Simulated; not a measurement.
**Run report: TiO₂, single-point calculation**

TiO₂ (P4₂/mnm, 6 atoms in the cell), computed with DFT, PBE, plane waves, PAW, Ueff = 4 eV on Ti d, no spin polarisation.

The structure derives from a Materials Project entry.

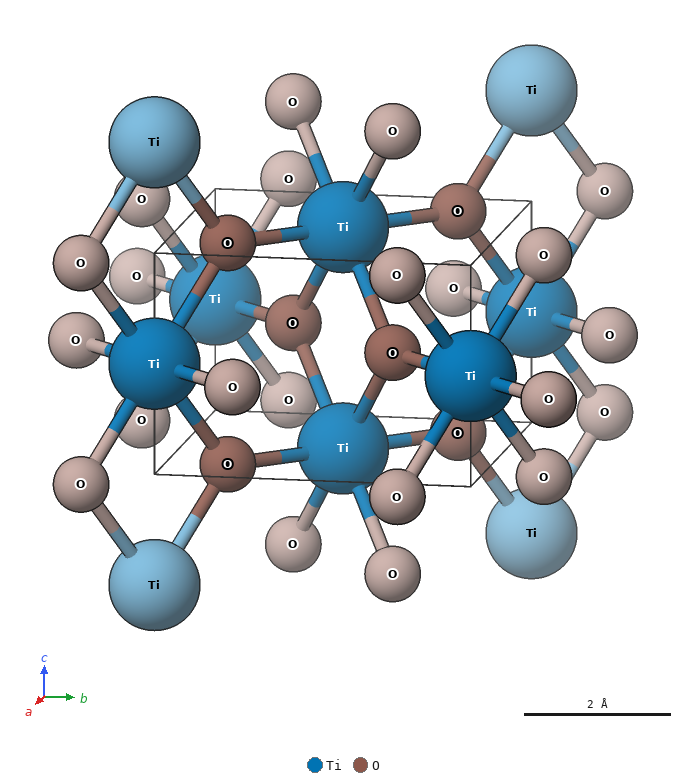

Fig. 1: The input geometry (ball-and-stick view of the cell of the calculation, seen slightly off an axis; neighbours outside the cell are drawn fainter). Near neighbours in the crystal (not all of them lie inside the picture): Ti has 6 O at 1.91 to 1.98 Å; O has 3 Ti at 1.91 to 1.98 Å.

The input
```yaml
crystal:
  lattice:
    - [4.4315342593, 0.0, 0.0]
    - [0.0, 4.4315342593, 0.0]
    - [0.0, 0.0, 3.1112045443]
  atoms:
    - { symbol: Ti, position: [0.5, 0.5, 0.0] }
    - { symbol: Ti, position: [0.0, 0.0, 0.5] }
    - { symbol: O, position: [0.6945273371, 0.6945273371, 0.5] }
    - { symbol: O, position: [0.8054726629, 0.1945273371, 0.0] }
    - { symbol: O, position: [0.1945273371, 0.8054726629, 0.0] }
    - { symbol: O, position: [0.3054726629, 0.3054726629, 0.5] }
basis:
  ecutwfc: 420
kpoints:
  mp_grid: { grid: [6, 6, 10], shift: [0.5, 0.5, 0.5] }
hamiltonian:
  xc: pbe
  hubbard: { sites: [{ species: Ti, l: d, u_eff: 4.0 }] }
scf:
  occupations: { method: tetrahedron_uncorrected }
output:
  forces: true
  eigenvalues: true
  stress: true
```

Run as:
```bash
dft run input.yaml --threads 1 --pin off --max-ram 2560MiB --backend cpu --events-out ev --progress --plain --runs-dir out
```

The program's output
```
Ti: projections on atomic orbitals take those of the free atom [Ne] 3s2 3p6 3d2 4s2, of charge +0.00 (hamiltonian.pseudopotentials.projection_atoms); the dataset's partial waves leave at most 4.1e-7 of an orbital's norm unspanned inside its sphere
O: projections on atomic orbitals take those of the free atom [He] 2s2 2p4, of charge +0.00 (hamiltonian.pseudopotentials.projection_atoms); the dataset's partial waves leave at most 1.9e-8 of an orbital's norm unspanned inside its sphere
Engine: dft, aarch64-unknown-linux-gnu
Pseudopotentials: kind: paw
Pseudopotential: Ti, paw, valence charge 12, recommended cutoff 420 eV (normal), Ti.paw
Pseudopotential: O, paw, valence charge 6, recommended cutoff 420 eV (normal), O.paw
Functional definition: PBE
  parameter kappa = 0.804
  parameter beta = 0.06672455060314922
  exchange = pbe_x(kappa = kappa, mu = beta*pi^2/3)
  correlation = pbe_c(beta = beta)
Crystal: 6 atoms, lattice volume = 61.099 Å³
Basis set: ecut = 420 eV, 1195 PW (Γ), exchange–correlation on 60×60×48 points (8 copies of the dense FFT grid, shifted against one another)
Bands: 30, of which v1, the nominal top of the filled ones, is band 24 counted from 1 (23 counted from 0)
Symmetry: 16 space group operations
Space group: P42/mnm (ITA 136), of the structure as read, at distance tolerance 3.9e-5 Å
k-points: 30 of 360
Non-local potential: Ti, projectors of the file, l = 0: 3, l = 1: 2, l = 2: 3, l = 3: 1
Non-local potential: O, projectors of the file, l = 0: 2, l = 1: 2, l = 2: 1
PAW form: soft (Blöchl's): semilocal exchange-correlation on the pseudo side does not see the compensation charge
PAW one-centre angular grid: Ti, 590 points (default); XC on 64 Gauss nodes
PAW one-centre angular grid: O, 110 points (default); XC on 64 Gauss nodes
Initial density: superposition of atomic densities (chi_scale 0.1, normalization cell, long waves of neutral atoms under a Hubbard term (reshape's long-wave potential 0.00 eV rms, cloud 2.26 Å wide))
Initial wavefunctions: pseudopotential atomic-orbital guess
Functional: x = pbe(κ = 0.804, μ = 0.2195149727645171), c = pbe(β = 0.06672455060314922)
SCF iter   1: F=—  HF=-7271.295911 eV  |F-HF|=—  |Δ(HF+E_count)|=         —  Δρ=1.04e-1  dr2=6.77e0  ethr=3.10e-3  ⟨swp⟩=5.2  Hψ=3610  notcnv=0
preconditioner: auto → Resta (q_TF=auto, 2.621 Å⁻¹)  ε∞=7.3  [insulator: Δε(μ)=3.617 eV  Ē_g=10.668 eV  n_scr=18 (ndim 8)  ℏωp=26.9 eV  f_vac=0.000  ε∞_Penn≈7.3]
SCF iter   2: F=—  HF=-7270.392711 eV  |F-HF|=—  |Δ(HF+E_count)|=   9.03e-1  Δρ=5.40e-2  dr2=9.81e-1  ethr=3.10e-3  ⟨swp⟩=2.8  Hψ=1812  notcnv=0  defer=45
SCF iter   3: F=—  HF=-7270.369522 eV  |F-HF|=—  |Δ(HF+E_count)|=   2.32e-2  Δρ=2.56e-2  dr2=2.76e-1  ethr=2.04e-3  ⟨swp⟩=2.0  Hψ=1349  notcnv=0  defer=45
SCF iter   4: F=—  HF=-7270.439945 eV  |F-HF|=—  |Δ(HF+E_count)|=   7.04e-2  Δρ=6.84e-3  dr2=2.78e-2  ethr=5.75e-4  ⟨swp⟩=2.1  Hψ=1337  notcnv=0  defer=45
SCF iter   5: F=—  HF=-7270.445378 eV  |F-HF|=—  |Δ(HF+E_count)|=   5.43e-3  Δρ=1.66e-3  dr2=2.44e-3  ethr=5.80e-5  ⟨swp⟩=2.8  Hψ=1543  notcnv=0  defer=45
SCF iter   6: F=—  HF=-7270.446585 eV  |F-HF|=—  |Δ(HF+E_count)|=   1.21e-3  Δρ=5.99e-4  dr2=2.19e-4  ethr=5.08e-6  ⟨swp⟩=2.2  Hψ=1477  notcnv=0  defer=45
SCF iter   7: F=—  HF=-7270.446590 eV  |F-HF|=—  |Δ(HF+E_count)|=   5.39e-6  Δρ=1.16e-4  dr2=8.02e-6  ethr=4.56e-7  ⟨swp⟩=2.1  Hψ=1350  notcnv=0  defer=45
SCF iter   8: F=—  HF=-7270.446594 eV  |F-HF|=—  |Δ(HF+E_count)|=   3.82e-6  Δρ=5.04e-5  dr2=1.75e-6  ethr=1.67e-8  ⟨swp⟩=2.3  Hψ=1689  notcnv=0  defer=45
SCF iter   9: F=-7270.446594 eV  HF=-7270.446594 eV  |F-HF|=1.95e-8  |Δ(HF+E_count)|=   9.53e-8  Δρ=5.56e-6  dr2=2.21e-8  ethr=2.08e-10  ⟨swp⟩=7.0  Hψ=4074  notcnv=0
SCF 1 converged in 9 iterations: F = -7270.446594 eV  dr2 = 2.21e-8
  greatest PAW one-centre occupation: 0.999 electrons in one spin orbital (limit 2), on the Ti atom at site 0 (counted from 0), in its partial waves of l = 0
```

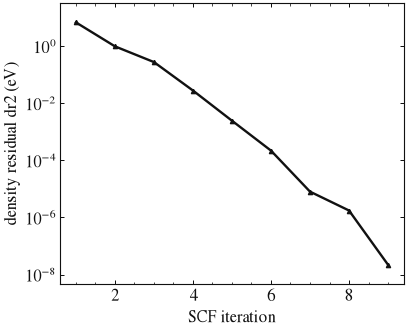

Fig. 2: Convergence of the self-consistent field: density residual dr2 against the SCF iteration. The residual falls at every step.

```
SCF converged after 9 iterations
Free energy (F): -7270.446594 eV
Harris-Foulkes:  -7270.446594 eV  (|F-HF|=1.95e-8)
Internal energy: -7270.446594 eV  (E = F + TS)
E sigma→0 (E₀):  -7270.446594 eV
Fermi energy:    9.848886 eV
--- Per-component energies (eV) ---
  E_band       = -372.956165
  E_kinetic    = 1249.954410
  E_local      = -2986.720432  (includes V_loc(G=0)·N_el)
  E_nonlocal   = 193.874080
  E_hartree    = 1132.634399
  E_xc         = -494.182927
  E_vxc        = -625.940921  (∫ρ·V_xc dr)
  E_hubbard    = 6.299483  (on-site DFT+U / exact-exchange correction)
  E_vhub       = 4.314579  (the Hubbard potential's part of the band-sum identity)
  E_paw        = -2720.916604  (= ΣΔE_a)
  E_vpaw       = -473.717452  (= ΣTr[D̂ρ^β])
  E_aug_tail   = 0.010337  (compensation charges beyond the density's cutoff)
  E_ewald      = -3651.399338
  E_smearing   = -0.000000  (= −TS)
  E_closure    = 0.000000  (closes the sum)
  Σ components = -7270.446594   (vs F -7270.446594, Δ=0.00e0)
--- Forces (eV/Å), atoms counted from 1 ---
  atom   1  Ti     0.00000000     0.00000000     0.00000000
  atom   2  Ti     0.00000000    -0.00000000     0.00000000
  atom   3  O     -0.00001133    -0.00001133     0.00000000
  atom   4  O      0.00001133    -0.00001133     0.00000000
  atom   5  O     -0.00001133     0.00001133     0.00000000
  atom   6  O      0.00001133     0.00001133     0.00000000
  max |Σ_I F_I| component: 4.88e-19 eV/Å
--- Stress (GPa, compression-positive) ---
       17.737269       0.000000       0.000000
        0.000000      17.737269       0.000000
        0.000000       0.000000       0.002814
  P = ⅓ Tr σ = 11.8258 GPa (118.258 kbar)
--- Band table (eV; the first three rows and the last of 30) ---
  k-point 0: bands = ["-48.0391", "-48.0184", "-24.3247", "-24.3131", "-24.1691", "-24.1564", "-24.1536", "-24.1106", "-8.4660", "-7.1548", "-6.4868", "-6.4243", "4.2017", "4.5754", "5.1887", "5.8273", "5.8495", "7.1927", "7.3940", "7.5273", "8.7395", "9.2396", "9.4555", "9.8489", "12.5010", "12.6706", "12.8062", "12.8782", "12.9097", "14.4501"]
  k-point 1: bands = ["-48.0344", "-48.0162", "-24.3084", "-24.2991", "-24.2048", "-24.1796", "-24.1577", "-24.1548", "-8.2919", "-7.0798", "-6.5480", "-6.4884", "4.3981", "4.7250", "5.3314", "5.8331", "5.8506", "6.7596", "7.6277", "7.7813", "8.1163", "9.0743", "9.1267", "9.6481", "12.6126", "12.7678", "12.9796", "13.0479", "13.0671", "14.3432"]
  k-point 2: bands = ["-48.0257", "-48.0122", "-24.2974", "-24.2801", "-24.2648", "-24.2580", "-24.1656", "-24.1618", "-7.9852", "-6.9841", "-6.6419", "-6.5932", "4.7307", "4.9606", "5.5510", "5.8683", "6.0574", "6.2387", "7.2660", "7.9743", "8.1158", "8.5869", "8.6772", "9.2395", "12.6422", "12.9264", "13.1709", "13.3294", "13.4094", "14.1502"]
  k-point 29: bands = ["-48.0071", "-48.0070", "-24.4140", "-24.4091", "-24.2184", "-24.2139", "-24.1893", "-24.1870", "-7.0706", "-7.0177", "-6.8716", "-6.8263", "4.8552", "5.0717", "5.0810", "5.1648", "6.2490", "6.4050", "7.5062", "7.5986", "8.5083", "8.6035", "9.1770", "9.2334", "12.7703", "13.0378", "13.2261", "13.2432", "13.4648", "13.7356"]
Occupation matrices written to [file]
```

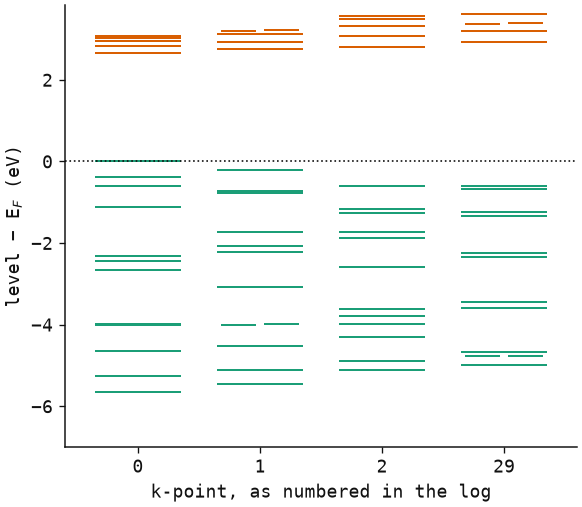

Fig. 3: Kohn–Sham levels near the Fermi level (dotted) at the few k-points that the log prints; levels within 0.02 eV of each other stand side by side. Among these points the highest filled and lowest empty levels are 2.65 eV apart; the gap on the full mesh, 2.56 eV, has an edge at a point that isn't printed.

Summary

```tsv
quantity	value
outcome	converged
space group (tolerance 0.01 Å)	P4₂/mnm (136)
electrons treated	48
free energy	−7270.4466 eV
Fermi energy	9.849 eV
gap on the k-point mesh	2.56 eV
pressure	11.83 GPa
largest force (length of the vector)	under 0.001 eV/Å
hardware	1 thread of Arm Neoverse V2, 24 GiB of memory available, shared host
wall time	4.8 s
peak memory	0.36 GiB
```

Remarks

Settings chosen away from the usual ones: kpoints.mp_grid.shift set to [0.5, 0.5, 0.5]; scf.occupations.width removed; scf.occupations.method set to tetrahedron_uncorrected (from gaussian).
